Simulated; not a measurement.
# TaN (Fm-3m): a soft mode frozen in, part 3 of 3

Which phase does TaN (Fm-3m) fall into along its unstable mode, and how much energy does it gain?

DFT PBEsol, scalar-relativistic, plane waves, PAW; PAW set soft_1.

So far. Step 5 (Energy along the mode, all amplitudes (two of the runs …): The lowest of the steps tried is at 0.14 Å, 19.9 meV/atom below the parent; the bottom of the well need not coincide with a step. Step 7 (The new phase in its own primitive cell): The largest force component left is 0.14 meV/Å and the pressure is 0.002 GPa, within the tolerances set. The cell now holds 10.48 Å³/atom. The relaxed cell has a, b, c = 6.144, 6.294, 8.673 Å (conventional setting).

### 8. Modes of the new phase, k-mesh 10×10×10

A relaxed structure may still be a saddle point, so its zone-centre modes are computed. No field response is asked, since the mesh shows no gap.

Input file input.yaml:

```yaml
crystal:
  lattice:
    - [0.0, 3.1468731395, 4.3366927514]
    - [3.0720194799, 0.0, 4.3366927514]
    - [3.0720194799, 3.1468731395, 0.0]
  atoms:
    - { symbol: Ta, position: [0.7272801658, 0.2727198342, 0.2727198342] }
    - { symbol: Ta, position: [0.2727198342, 0.7272801658, 0.7272801658] }
    - { symbol: Ta, position: [0.9772801658, 0.5227198342, 0.5227198342] }
    - { symbol: Ta, position: [0.5227198342, 0.9772801658, 0.9772801658] }
    - { symbol: "N", position: [0.4740314803, 0.0259685197, 0.4740314803] }
    - { symbol: "N", position: [0.0259685197, 0.4740314803, 0.0259685197] }
    - { symbol: "N", position: [0.7759685197, 0.2240314803, 0.7759685197] }
    - { symbol: "N", position: [0.2240314803, 0.7759685197, 0.2240314803] }
kpoints:
  mp_grid: { grid: [10, 10, 10] }
hamiltonian:
  xc: pbesol
  pseudopotentials: { kind: paw, paw: { folder: soft_1 }, xc_functional: pbe }
scf:
  occupations: { method: methfessel_paxton, width: 0.2 }
output:
  eigenvalues: true
phonons:
  method: dfpt
```

Run with:

```sh
> dft run input.yaml --threads 4 --pin off --max-ram 10240MiB --backend cpu --events-out ev --progress --plain --runs-dir out
```

Numbers of over 12 decimals in the logs are rounded to 6 here.

Output:

```text
[...]
Crystal: 8 atoms, lattice volume = 83.848 Å³
Basis set: ecut = 420 eV, 1635 PW (Γ), exchange–correlation on 72×72×72 points (8 copies of the dense FFT grid, shifted against one another)
Bands: 44, of which v1, the nominal top of the filled ones, is band 36 counted from 1 (35 counted from 0)
Symmetry: 8 space group operations
k-points: 504 of 1000 (irreducible under 1 space group operation, time reversal used)
[...]
SCF iter   1: F=—  HF=-40752.746360 eV  |F-HF|=—  |Δ(HF+E_count)|=         —  Δρ=5.12e-2  dr2=2.34e0  ethr=3.10e-3  ⟨swp⟩=4.5  Hψ=82056  notcnv=0
[...]
SCF iter  10: F=-40752.199671 eV  HF=-40752.199671 eV  |F-HF|=1.46e-11  |Δ(HF+E_count)|=  7.28e-12  S|Δr|=    0.00e0  Δρ=3.39e-8  dr2=9.55e-13  ethr=1.00e-12  ⟨swp⟩=11.2  Hψ=104807  notcnv=0
SCF 1 converged in 10 iterations: F = -40752.199671 eV  dr2 = 9.55e-13
[...]
DFPT response loops at Γ: preconditioner auto → Kerker (q_TF=auto, 2.660 Å⁻¹) (partly filled bands, converged f_vac=0.000); β = 1.00, the filter's whole step (`scf.mixing.beta` (0.50) is not read by the response loops under this deck's `scf.mixing.preconditioner`; to damp them name `kerker` or `kerker_dos`, under which they read `scf.mixing.beta`, and type it under 1.00, their step now; both keys bind the ground state too); Broyden in place of MSR1
SCF converged after 10 iterations
[...]
Free energy (F): -40752.199671 eV
[...]
Internal energy: -40752.196768 eV  (E = F + TS)
E sigma→0 (E₀):  -40752.198945 eV
Entropy (-TS):   -0.002903 eV (-0.363 meV/atom)
Fermi energy:    21.337194 eV
[...]
--- Band table (eV; the first three rows and the last of 504) ---
  k-point 0: bands = [... 32 lower, 18.0110, 19.0867, 19.5760, 19.9717, 21.0512, 21.2501, 21.6249, 21.7994, ... 4 higher]
  k-point 1: bands = [... 32 lower, 17.7701, 19.2355, 19.7728, 20.1375, 20.9227, 20.9749, 21.9608, 22.0032, ... 4 higher]
  k-point 2: bands = [... 32 lower, 18.0746, 19.2673, 20.1422, 20.5490, 20.6330, 20.8533, 22.3081, 22.6272, ... 4 higher]
  k-point 503: bands = [... 32 lower, 19.2508, 19.7076, 20.1799, 21.0411, 21.2608, 22.9074, 23.2293, 23.3168, ... 4 higher]
--- Phonons (Γ-DFPT): 6 representative perturbations + reference, on 504 of 1000 k-points (Σ response iterations 21) ---
  k mesh reduced under 1 symmetry operation, with k and −k counted as one. Each operation leaves every solved perturbation unchanged. A smaller set is not used because it would not reduce the number of displacements times k-points to solve
  ASR residual: 3.190e-5 → 0.000e0 eV/Å²; symmetrization residual: 1.092e-5 eV/Å²
  ASR residual per site (eV/Å²): 3.19e-5 3.19e-5 3.19e-5 3.19e-5 2.14e-5 2.14e-5 2.14e-5 2.14e-5
  Γ frequencies (cm⁻¹): -105.96 -83.41 0.00 0.00 0.00 73.53 74.51 109.22 137.84 140.38 144.23 159.87 396.68 420.35 431.38 451.34 472.61 476.96 492.37 500.26 510.92 514.21 622.05 624.81
  non-analytic LO–TO correction: not included (Born effective charges unavailable; polar crystals: no LO–TO splitting at Γ)
```

It took 7.1 min on 4 threads of Arm Neoverse V1, shared host; peak memory 5.4 GiB.

This step gave:

| Quantity | Value |
| --- | --- |
| sum-rule residual before enforcement | 3.19e-5 eV/Å² |
| point group | mmm |
| highest optical mode at the zone centre (no LO-TO term) | 624.8 cm⁻¹ |
| lowest optical zone-centre mode | -106.0 cm⁻¹ |

Patterns of degenerate modes are one choice out of their space. Modes at Γ, with each element's share of the kinetic energy (negative means imaginary):

```csv
mode,frequency (cm⁻¹),symmetry,Ta %,N %
1,-106.0,B1g,89,11
2,-83.4,B2g,92,8
3,0.0,acoustic,93,7
4,0.0,acoustic,93,7
5,0.0,acoustic,93,7
6,73.5,B1u,90,10
7,74.5,B3g,95,5
8,109.2,B1g,95,5
9,137.8,B2u,100,0
10,140.4,B2g,100,0
11,144.2,Au,97,3
12,159.9,Ag,98,2
13,396.7,B3u,7,93
14,420.4,B1u,9,91
15,431.4,B1g,8,92
16,451.3,B3g,4,96
17,472.6,B1u,8,92
18,477.0,B2u,8,92
19,492.4,B1g,9,91
20,500.3,B2g,8,92
21,510.9,Ag,2,98
22,514.2,Au,3,97
23,622.0,B3u,0,100
24,624.8,B3g,0,100
```

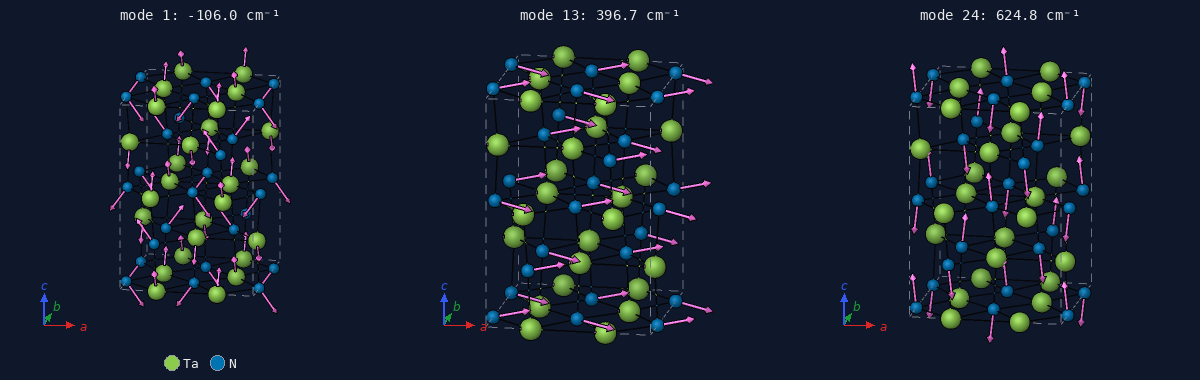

Displacement patterns of modes 1, 13 and 24 at Γ; arrows are exaggerated. Some periodic images of atoms are drawn too.

Before it was imposed, the acoustic sum rule was missed by 3.2e-5 eV/Å². Small misses are needed for a sound result but don't prove that mesh and cutoff are converged. The lowest optical mode is imaginary, 106.0i cm⁻¹, so the energy falls along it.

### 9. Summary of results

| Quantity | Value |
| --- | --- |
| unstable mode of the parent | q = (0.25, -0.5, -0.25), 179i cm⁻¹ |
| depth at the lowest point sampled | 19.9 meV/atom |
| largest atomic shift at that point | 0.14 Å |
| space group reached (within 0.01 Å) | Fddd |
| energy gained over the parent (first relaxation, on the mesh of the frozen mode) | 34.7 meV/atom |
| volume per atom, phase reached | 10.5 Å³ |
| lowest optical zone-centre mode, phase reached | -106 cm⁻¹ |
| highest optical mode at the zone centre (no LO-TO term), phase reached | 625 cm⁻¹ |

What this shows: Along this mode the structure falls into Fddd, 34.7 meV/atom below the parent. At the parent's cell the well is 19.92 meV/atom deep on the steps tried, with its lowest point at a shift of 0.14 Å. Relaxing atoms and cell changes the gain by +14.77 meV/atom against the lowest step (energies at zero smearing). The new phase still has an imaginary mode at the zone centre of its cell, so it is a saddle point on the way to a lower structure. Of the 4 patterns followed to their end from this parent, this one ends 23.5 meV/atom above the lowest, P4/nmm. Each path keeps the symmetry of its pattern, so a lower phase may lie along a pattern not tried. With no gap, or one that is small against the smearing, the frequencies hang on the k mesh and the smearing, most of all near Kohn anomalies. Spin-orbit coupling is left out, which can matter for the heavy elements here. The PAW files were made for PBE and serve the other functionals too.

[Logs are printed without paths, hosts, clocks, repeated set-up lines and the standing remarks that a program may print on its own settings, such as how far it seeks lower states.]

[Hosts, paths, dates, database ids (printed as entryN), source tags and the programs' standing remarks are cut or masked in the printed files.]
